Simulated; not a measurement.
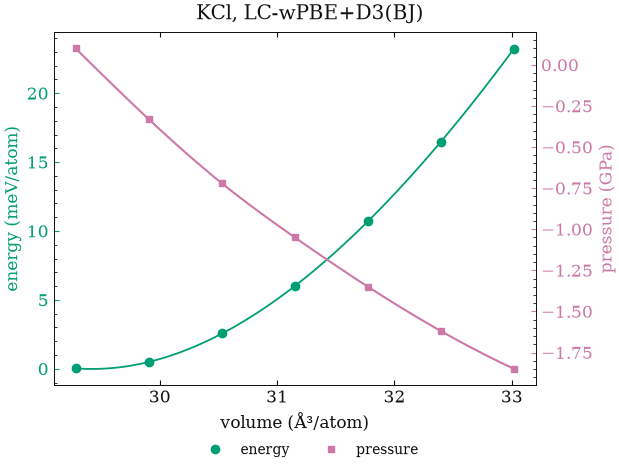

The picture above shows the energy and pressure against volume for KCl, space group Fm-3m (No. 225).

Cell as given: a = 4.450 Å, b = 4.450 Å, c = 4.450 Å, α = 60.00°, β = 60.00°, γ = 60.00°; 2 atoms.

Method: plane-wave DFT, no spin polarisation; energies at scaled volumes of the given cell, shape and fractions fixed, counted from the fit's minimum, third-order Birch-Murnaghan fit. Level: LC-wPBE with D3(BJ).

k mesh 4×4×4; occupations Fermi–Dirac; smearing width 0.05 eV; potentials built-in PAW; wave cutoff 420 eV; density cutoff 1680 eV.

Give the fitted equation-of-state parameters.

Answer. A third-order Birch–Murnaghan fit gives V0 = 29.42 Å³/atom, B0 = 21.3 GPa and B′ = 4.9.

How does the pressure vary with volume?

Answer. It falls from 0.10 GPa at volume 29.28 Å³/atom to −1.85 GPa at 33.02 Å³/atom.

Keep in mind: coarse k mesh.

The computed values:

```
volume (Å³/atom)  energy (meV/atom)  pressure (GPa)
           29.28               0.05            0.10
           29.90               0.50           -0.33
           30.53               2.56           -0.72
           31.15               6.01           -1.05
           31.77              10.70           -1.35
           32.40              16.48           -1.62
           33.02              23.23           -1.85
```

Time and hardware: a run of the LC-wPBE+D3(BJ) equation of state behind this (2 atoms in its input) took 94 s of wall time on one thread of Intel Xeon Platinum 8488C (Sapphire Rapids). The host was shared, and the program was a development build.
